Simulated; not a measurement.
# EPR of an interstitial Na atom in KCl, from first principles

Density-functional theory (PBE) gave the hyperfine couplings of this centre in KCl (spin 1/2), and a spin Hamiltonian with them the powder spectrum at 9.4 GHz, with a chosen line width of 1 mT. Nothing here is fitted to an experiment.

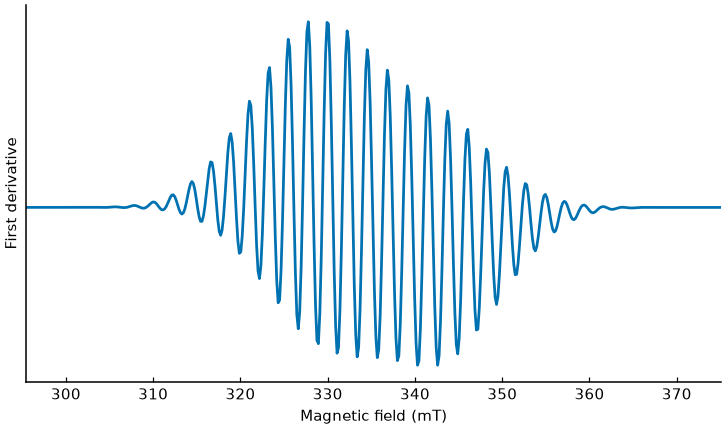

```
nucleus  number  distance from the Na atom (Å)  abundance (%)  A_iso (MHz)  principal values (MHz)
   ²³Na       1                           0.00            100        134.0     134.0, 134.1, 134.1
   ³⁵Cl       4                           2.66          75.78         63.4        63.2, 63.2, 63.8
    ³⁹K       3                           3.10          93.26         62.1        61.9, 61.9, 62.6
    ³⁹K       1                           3.11          93.26         57.5        57.3, 57.3, 58.0
```

The strongest coupling in the table to an abundant isotope is that of the ²³Na nucleus: 134 MHz or 4.78 mT. By itself it splits the signal into 4 lines. Without any nuclei the signal would lie at 335.3 mT (g = 2.0032). The g shifts come from orbital moments inside spheres around the atoms. The cell has 17 atoms, which puts neighbouring centres 8.9 Å apart. That is far more crowded than in a dilute crystal. Atoms that lie as near to a neighbouring centre as to this one are left out.

Values given without a source come from calculations.

Measured cost of this study's runs, whether or not they are used above (K8NaCl8, 17 atoms, k-mesh 2×2×2), on shared hosts:

| program | run | level | cutoff | hardware | wall time |
| --- | --- | --- | --- | --- | --- |
| unnamed code | relaxation of atoms | PBE, spin-polarised | 420 eV | 4 threads of Arm Neoverse V1 | 39 s |
| unnamed code | SCF | PBE, spin-polarised | 420 eV | 4 threads of Arm Neoverse V1 | 12 s |
